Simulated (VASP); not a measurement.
# AlP: infrared lines

AlP in the cubic space group F4̄3m; a = 5.476 Å. Zone-centre modes computed with AM05 in VASP (10 × 10 × 10 k-points), at the computed lattice constants. Each line is drawn with a width of 8 cm⁻¹, chosen for the plot; the lines are those of transverse modes, and the longitudinal ones of polar modes lie higher.

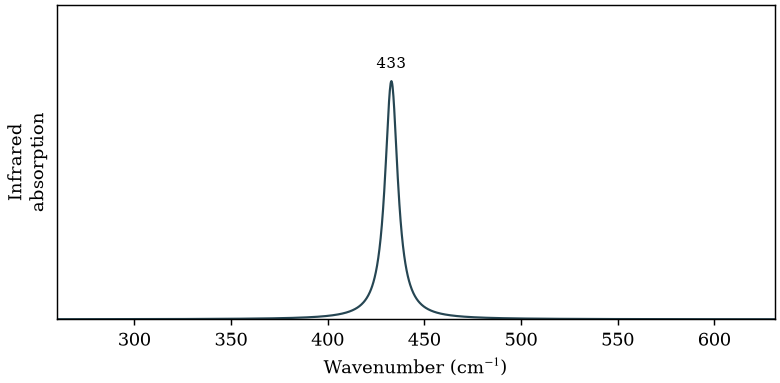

With two atoms in the primitive cell there are 3 optical modes. The two transverse ones lie at 433.0 cm⁻¹; the longitudinal one is lifted by its electric field.

The run (VASP, DFPT phonons and dielectric response, AM05, AlP, 2 atoms, k-mesh 10×10×10, cutoff 450 eV) took 49 s on 8 MPI ranks of Intel Xeon 6975P-C (Granite Rapids), shared host.
